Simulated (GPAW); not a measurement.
# LiF (Griceite): accuracy against cost in an optics calculation

Aim: the cheapest settings that give the static response of LiF (Griceite) within 1 % of the best run.

Program: GPAW 26.7.0. Level of theory: DFT, PBE, plane-wave PAW (GPAW data sets), scalar-relativistic, RPA, optical limit. Results are calculated unless marked as measured.

## (1) The structure

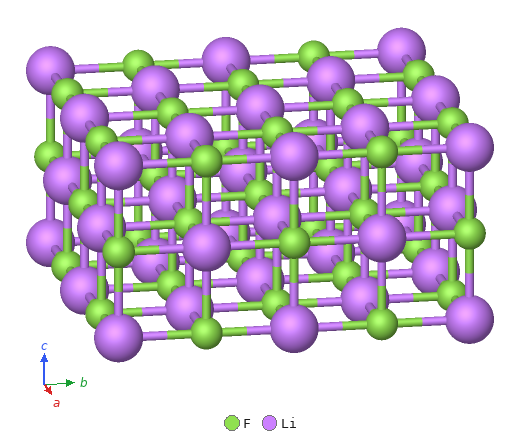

The starting structure, seen slightly off an axis (fluorine green, lithium purple). 2×2×1 cells are drawn. This picture shows the conventional cell, with its axes. Some periodic images of atoms are drawn too.

Coordinates:

```cif
data_structure
_symmetry_space_group_name_H-M 'P 1'
_symmetry_Int_Tables_number 1
_cell_length_a 2.8482
_cell_length_b 2.8482
_cell_length_c 2.8482
_cell_angle_alpha 60.000
_cell_angle_beta 60.000
_cell_angle_gamma 60.000
_cell_volume 16.34
loop_
_atom_site_label
_atom_site_type_symbol
_atom_site_fract_x
_atom_site_fract_y
_atom_site_fract_z
_atom_site_occupancy
F1 F 0.50000 0.50000 0.50000 1
Li2 Li 0.00000 0.00000 0.00000 1
```

## (2) Ground state

The self-consistent density comes first; it also tells whether there is a gap, which decides the occupations and the need for a Drude term.

gs.py reads:

```python
from ase import Atoms
from ase.dft.bandgap import bandgap
from gpaw import GPAW, PW, FermiDirac

atoms = Atoms(['F', 'Li'],
              cell=[[0.000000000000, 2.014000000000, 2.014000000000],
                    [2.014000000000, 0.000000000000, 2.014000000000],
                    [2.014000000000, 2.014000000000, 0.000000000000]],
              scaled_positions=[[0.500000000000, 0.500000000000, 0.500000000000],
                                [0.000000000000, 0.000000000000, 0.000000000000]],
              pbc=[True, True, True])
atoms.calc = GPAW(mode=PW(500), xc='PBE', kpts={'size': (10, 10, 10), 'gamma': True},
                  occupations=FermiDirac(0.05), maxiter=150, txt='gs.txt')
print('energy (eV)', atoms.get_potential_energy())
print('Fermi level (eV)', atoms.calc.get_fermi_level())
print('valence electrons', atoms.calc.get_number_of_electrons())
print('gap (eV)', bandgap(atoms.calc, output=None)[0])
print('direct gap (eV)', bandgap(atoms.calc, direct=True, output=None)[0])
atoms.calc.write('gs.gpw')
```

Command:

```sh
OMP_NUM_THREADS=1 python gs.py
```

Numbers of over 12 decimals in the logs are rounded to 6 here.

What it wrote:

```text
__  _  _
 | _ |_)|_||  |
 |__||  | ||/\| - 26.7.0

Versions:
  Python: 3.12.14
  ASE:    3.29.0
  Numpy:  2.5.5
  Scipy:  1.18.1
  Libxc:  7.0.0

Input parameters:
  mode=PW(ecut=500.0),
  kpts=MonkhorstPack(size=(10, 10, 10), gamma=True),
  maxiter=150,
  occupations=Occupations(name='fermi-dirac', width=0.05, fixmagmom=False),
  xc=XC(name='PBE')

Diagonalizing LCAO Hamiltonian
Converting LCAO to pw mode

[...]
|          6 |        23.529 |     0.000 |
|          7 |        23.530 |     0.000 |

Gap: 9.061 eV
Transition (v -> c):
  (s=0, k=3, n=3, [0.20, 0.10, 0.10]) -> (s=0, k=0, n=4, [0.00, 0.00, 0.00])
Direct/indirect transitions are different
Direct gap: 9.063 eV
Transition at: (s=0, k=0, n=3, [0.00, 0.00, 0.00])

--- standard output ---
energy (eV) -9.421374
Fermi level (eV) 2.918536
valence electrons 8.0
gap (eV) 9.060626
direct gap (eV) 9.063349
[key lines of the parts left out:]
Converged in 8 steps
Free energy:      -9.421374
dipole moment: (-2.308561, -2.308561, -2.308561)  # |e|*Ang
```

It took 3.3 s on 1 thread of Arm Neoverse V2, shared host; peak memory 0.12 GiB.

There is a gap, 9.06 eV on this mesh (points off the mesh can give less), so no carriers' term is needed.

## (3) Bands for the response

The response needs many more empty bands than the density does.

nscf.py reads:

```python
from ase.dft.bandgap import bandgap
from gpaw import GPAW, FermiDirac

calc = GPAW('gs.gpw').fixed_density(kpts={'size': (15, 15, 15), 'gamma': True}, nbands=26, convergence={'bands': 20},
                                    occupations=FermiDirac(0.001), txt='nscf.txt')
print('gap (eV)', bandgap(calc, output=None)[0])
print('direct gap (eV)', bandgap(calc, direct=True, output=None)[0])
print('top band over the Fermi level (eV)', min(calc.get_eigenvalues(kpt=k)[19] for k in range(len(calc.get_ibz_k_points()))) - calc.get_fermi_level())
calc.write('full.gpw', mode='all')
```

Command:

```sh
OMP_NUM_THREADS=1 python nscf.py
```

What it wrote:

```text
Diagonalizing LCAO Hamiltonian
Converting LCAO to pw mode
convergence criteria:
- Maximum integral of absolute [eigenst]ate change: 4e-08 eV^2 / valence electron
maximum number of iterations: 150

SCF iterations
|iter     |      energy | eigst |  dens |
|iter:   1||             | +3.32 |       |
|iter:   2||             | +1.59 |       |
|iter:   3||             | -0.87 |       |
[...]
|iter:   7||             | -6.72 |       |
|iter:   8||             | -7.38 |       |
|iter:   9||             | -7.91c|       |
SCF steps: 9
  __  _  _
 | _ |_)|_||  |
 |__||  | ||/\| - 26.7.0

Versions:
  Python: 3.12.14
  ASE:    3.29.0
  Numpy:  2.5.5
  Scipy:  1.18.1
  Libxc:  7.0.0

Input parameters:
  mode=PW(ecut=500.0),
  convergence={'bands': 20},
  gpts=array([15, 15, 15]),
  kpts=MonkhorstPack(size=(15, 15, 15), gamma=True),
  maxiter=150,
  nbands=26,
  occupations=Occupations(name='fermi-dirac', width=0.001, fixmagmom=False),
  parallel={},
  xc=XC(name='PBE')

--- standard output ---
gap (eV) 9.061145
direct gap (eV) 9.063349
top band over the Fermi level (eV) 47.668823
```

The job ended after 17 s (1 thread; peak memory 0.15 GiB).

## (4) Dielectric function, RPA

Local fields let the induced charge screen the field inside the cell, which as a rule lowers ε, most along directions where the density is uneven.

df.py reads:

```python
from gpaw.response.df import DielectricFunction

df = DielectricFunction('full.gpw', frequencies={'type': 'nonlinear', 'domega0': 0.03, 'omega2': 8},
                        ecut=60,
                        eta=0.15,
                        nbands=20,
                        txt='df.txt')
for direction in ['x']:
    df.get_dielectric_function(xc='RPA', direction=direction, filename=f'df_{direction}.csv')
```

Command:

```sh
OMP_NUM_THREADS=1 python df.py
```

What it wrote:

```text
Using integrator: PointIntegrator
NonLinearFrequencyDescriptor(from 0.000 to 86.247 eV, 527 points)
Nonperiodic BCs:  [False False False]
Using integrator: PointIntegrator
NonLinearFrequencyDescriptor(from 0.000 to 86.247 eV, 527 points)
Nonperiodic BCs:  [False False False]

Calculating chi0 body with:
    Ground state adapter containing:
    Number of spins: 1
    Number of kpoints: 3375
    Number of irreducible kpoints: 120
    Number of completely occupied states: 4
    Number of partially occupied states: 4

    Linear response parametrization:
    q_c: [0.0, 0.0, 0.0]
[...]
Calculating chi0 optical extensions with:
    Ground state adapter containing:
    Number of spins: 1
    Number of kpoints: 3375
    Number of irreducible kpoints: 120
    Number of completely occupied states: 4
    Number of partially occupied states: 4

    Linear response parametrization:
    Number of frequency points: 527
    Planewave cutoff: 60.0
    Number of bands: 20
    Number of planewaves: 15
    Broadening (eta): 0.15
Integrating chi0 head and wings.

Symmetries of q_c:
    Direct symmetries (Uq -> q): 48
    Indirect symmetries (TUq -> q): 0
In total 48 allowed symmetries.

120 groups of equivalent kpoints. 96.444444% reduction.

Integral kind: spectral function wings
```

Wall time 3.1 s (1 thread); peak memory 0.17 GiB.

The Im ε, E ∥ x has structure finer than the step of the table below, so its rows give means over 1 eV, whole bins alone (the curve runs from 0 to 15.0 eV). Peaks (eV: height): 11.3: 2.37.

Values under the direct gap are tails of Lorentzian lines. Im ε, E ∥ x against photon energy; means over each step:

```csv
photon energy (eV),"Im ε, E ∥ x"
1,0.00129
2,0.00268
3,0.00430
4,0.00636
5,0.00920
6,0.0136
7,0.0214
8,0.0408
9,0.228
10,0.858
11,1.93
12,1.94
13,1.38
14,0.912
```

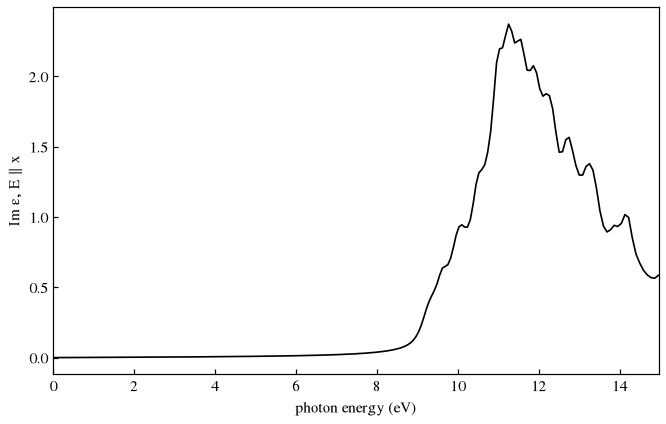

Im ε, E ∥ x, plotted against photon energy.

## (5) K-mesh of the sum at mesh points

A plain sum over mesh points converges slowly, because sharp features of the joint density of states are sampled at few places.

df.py: that of step 4 with these lines changed.

```diff
@@ -5,3 +5,3 @@
                         eta=0.15,
-                        nbands=20,
+                        nbands=16,
                         txt='df.txt')
```

Each run of this series follows a band step on its own mesh, and only the first axis is run.

```csv
k-mesh of the sum at mesh points,"electronic dielectric constant ε∞, mean over x, y and z (by symmetry where fewer were run)",against the last (%),curve against the last (%),time,memory (GiB)
6×6×6,1.931,-0.25,33.4,4.2 s,0.17
8×8×8,1.93,-0.27,17.0,5.7 s,0.17
10×10×10,1.93,-0.29,12.5,7.3 s,0.17
15×15×15,1.935,+0.00,0.0,20 s,0.17
```

The curve's departure is the area between Im ε of a run and of the last, over the area under the last, as far as both reach. Times are for 1 thread of Arm Neoverse V2, shared host, the bands' step included.

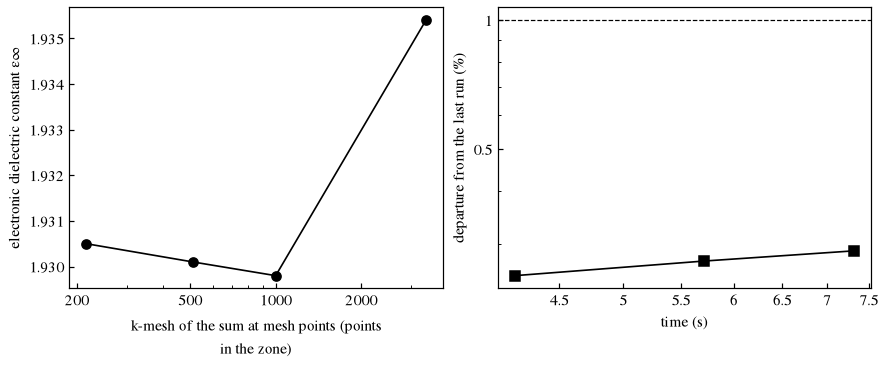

The result against the k-mesh of the sum at mesh points, and its departure from the last run against time; the dashed line marks 1 %.

The Im ε has structure finer than the step of the table below, so its rows give means over 1 eV, whole bins alone (the curve runs from 0 to 15.0 eV). Peaks (eV: height): 6×6×6 9.8: 1.28, 10.8: 2.92, 11.9: 3.70, 14.2: 1.88; 10×10×10 11.0: 2.33, 11.5: 2.68, 12.2: 1.98, 12.8: 1.94, 13.5: 1.52; 15×15×15 11.3: 2.37.

The runs together. Table of Im ε by photon energy; means over each step:

```csv
photon energy (eV),6×6×6,10×10×10,15×15×15
1,0.00129,0.00129,0.00129
2,0.00269,0.00268,0.00268
3,0.00432,0.00431,0.00430
4,0.00639,0.00637,0.00636
5,0.00926,0.00922,0.00920
6,0.0137,0.0136,0.0136
7,0.0217,0.0215,0.0214
8,0.0428,0.0409,0.0408
9,0.211,0.230,0.228
10,0.855,0.863,0.858
11,1.70,1.92,1.93
12,2.32,1.91,1.94
13,1.22,1.37,1.38
14,1.02,0.927,0.912
```

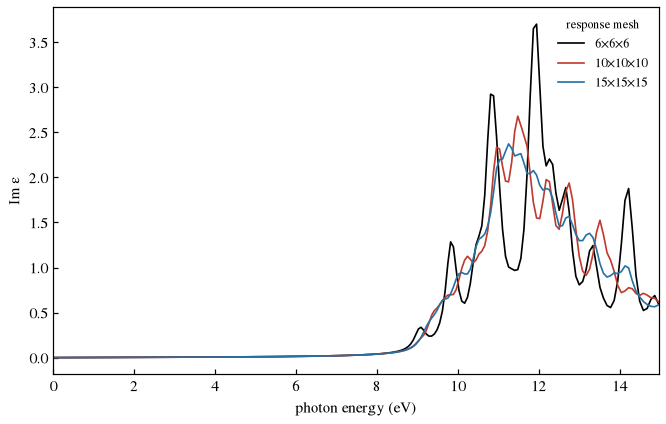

Im ε, plotted against photon energy.

Even the cheapest run, 6×6×6, lies within 1 % of the last. The curve still moves by 13 % between the last two runs.

## (6) Number of bands

Each empty band adds transitions at higher energy and a little to the static response.

df.py: that of step 5 with these lines changed.

```diff
@@ -5,3 +5,3 @@
                         eta=0.15,
-                        nbands=16,
+                        nbands=6,
                         txt='df.txt')
```

The other runs of the series differ from it in this setting alone.

```csv
number of bands,"electronic dielectric constant ε∞, mean over x, y and z (by symmetry where fewer were run)",against the last (%),time,memory (GiB)
6 bands,1.602,-17.23,19 s,0.17
9 bands,1.872,-3.27,19 s,0.17
14 bands,1.924,-0.57,20 s,0.17
20 bands,1.935,+0.00,20 s,0.17
```

Times are for 1 thread of Arm Neoverse V2, shared host, the bands' step included.

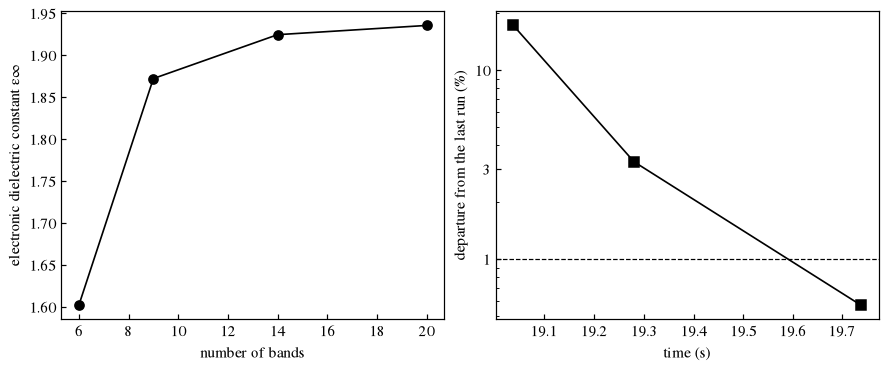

The result against the number of bands, and its departure from the last run against time; the dashed line marks 1 %.

The runs together. Im ε against photon energy; read off at these points:

```csv
photon energy (eV),6 bands,14 bands,20 bands
0.0,0,0,0
0.5,5.6e-4,6.4e-4,6.3e-4
1.0,0.00113,0.00129,0.00128
1.5,0.00173,0.00196,0.00195
2.0,0.00237,0.00268,0.00267
2.5,0.00306,0.00345,0.00344
3.0,0.00383,0.00430,0.00428
3.5,0.00470,0.00526,0.00523
4.0,0.00571,0.00635,0.00633
4.5,0.00690,0.00763,0.00761
5.0,0.00835,0.00917,0.00914
5.5,0.0101,0.0111,0.0110
6.0,0.0125,0.0135,0.0134
6.5,0.0156,0.0167,0.0166
7.0,0.0199,0.0211,0.0211
7.5,0.0264,0.0278,0.0277
8.0,0.0374,0.0389,0.0388
8.5,0.0608,0.0624,0.0624
```

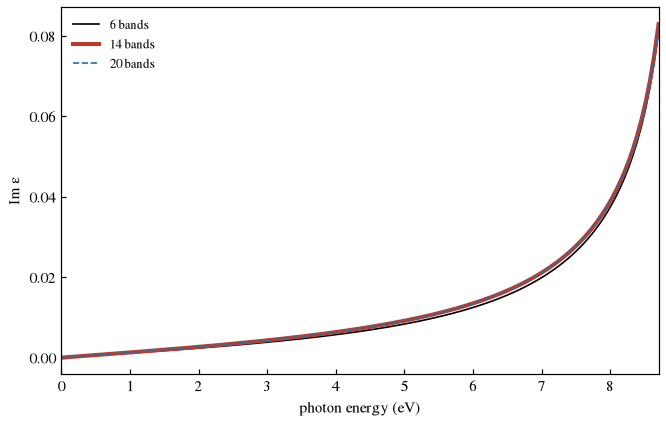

Im ε, plotted against photon energy.

From 14 bands on, the result stays within 1 % of the last run, at 98 % of its time.

## (7) Local-field cutoff

This series holds local fields. The dielectric matrix grows with this cutoff, and its cost grows faster.

df.py reads:

```python
from gpaw.response.df import DielectricFunction

df = DielectricFunction('full.gpw', frequencies={'type': 'nonlinear', 'domega0': 0.03, 'omega2': 8},
                        ecut=10,
                        eta=0.15,
                        nbands=20,
                        txt='df.txt')
for direction in ['x']:
    df.get_dielectric_function(xc='RPA', direction=direction, filename=f'df_{direction}.csv')
```

The other runs of the series differ from it in this setting alone.

```csv
local-field cutoff,"electronic dielectric constant ε∞, mean over x, y and z (by symmetry where fewer were run)",against the last (%),main peak (eV),curve against the last (%),time,memory (GiB)
10 eV,2.015,+4.76,11.26,9.4,20 s,0.17
20 eV,2.015,+4.76,11.26,9.4,20 s,0.17
40 eV,1.935,+0.60,11.26,11.8,20 s,0.17
60 eV,1.935,+0.60,11.26,11.8,20 s,0.17
100 eV,1.934,+0.51,11.27,7.7,20 s,0.19
150 eV,1.924,+0.00,11.56,0.0,21 s,0.27
```

Times are for 1 thread of Arm Neoverse V2, shared host, the bands' step included.

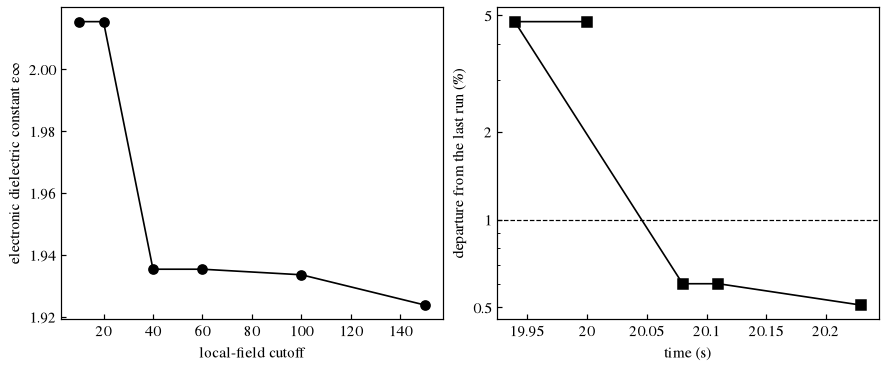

The result against the local-field cutoff, and its departure from the last run against time; the dashed line marks 1 %.

The Im ε has structure finer than the step of the table below, so its rows give means over 1 eV, whole bins alone (the curve runs from 0 to 15.0 eV). Peaks (eV: height): 10 eV 11.3: 2.43; 60 eV 11.3: 2.37; 150 eV 11.6: 2.17.

The runs together. The Im ε by photon energy; means over each step:

```csv
photon energy (eV),10 eV,60 eV,150 eV
1,0.00138,0.00129,0.00123
2,0.00286,0.00268,0.00256
3,0.00459,0.00430,0.00410
4,0.00677,0.00636,0.00604
5,0.00976,0.00920,0.00868
6,0.0143,0.0136,0.0127
7,0.0224,0.0214,0.0197
8,0.0420,0.0408,0.0364
9,0.227,0.228,0.187
10,0.853,0.858,0.690
11,1.96,1.93,1.67
12,2.01,1.94,1.98
13,1.46,1.38,1.54
14,0.999,0.912,1.04
```

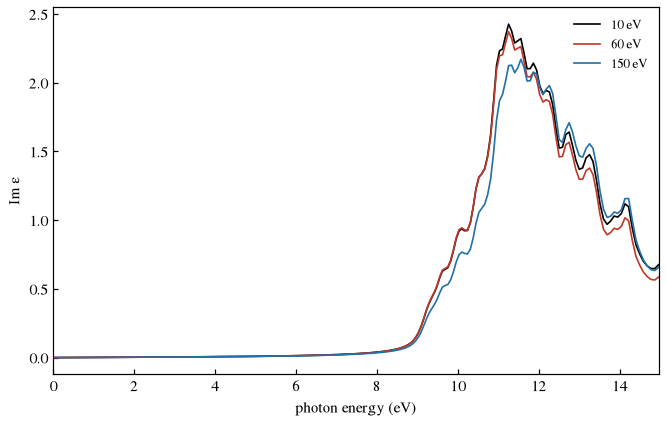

Im ε, plotted against photon energy.

From 40 eV on, the result stays within 1 % of the last run, at 95 % of its time. The curve still moves by 8 % between the last two runs. The first 2 runs hold no local fields at all, since the cutoff lies under the shortest reciprocal vector.

## (8) Results

```yaml
k_mesh_of_the_sum_at_mesh_points: 6×6×6 (1.931, 4.2 s)
number_of_bands: 14 bands (1.924, 20 s)
local_field_cutoff: 40 eV (1.935, 20 s)
```

Settings that hold the static response within 1 %: number of bands: 14 bands; local-field cutoff: 40 eV; k-mesh of the sum at mesh points: 6×6×6. The static response is most sensitive to the number of bands, where the cheapest run is off by 17.2 %. Converging each setting alone doesn't prove that they hold together. Convergence concerns the numerics only. Excitons and phonon-assisted transitions are missing; PBE gaps are as a rule too small, which pulls the onset down and ε∞ up. The sum runs over mesh points, so small or evenly spaced maxima can still be ripples of the mesh. In this version of GPAW the matrix elements of the optical limit are incomplete, which can lower ε − 1 by up to a tenth where first-row anions or d states rule, and shift it by more in d metals.

[Machine, clock and banner lines and Python warnings are left out of the logs.]

[Logs are printed without paths, hosts, clocks, repeated set-up lines and the standing remarks that a program may print on its own settings, such as how far it seeks lower states.]

[Hosts, paths, dates, database ids (printed as entryN), source tags and the programs' standing remarks are cut or masked in the printed files.]
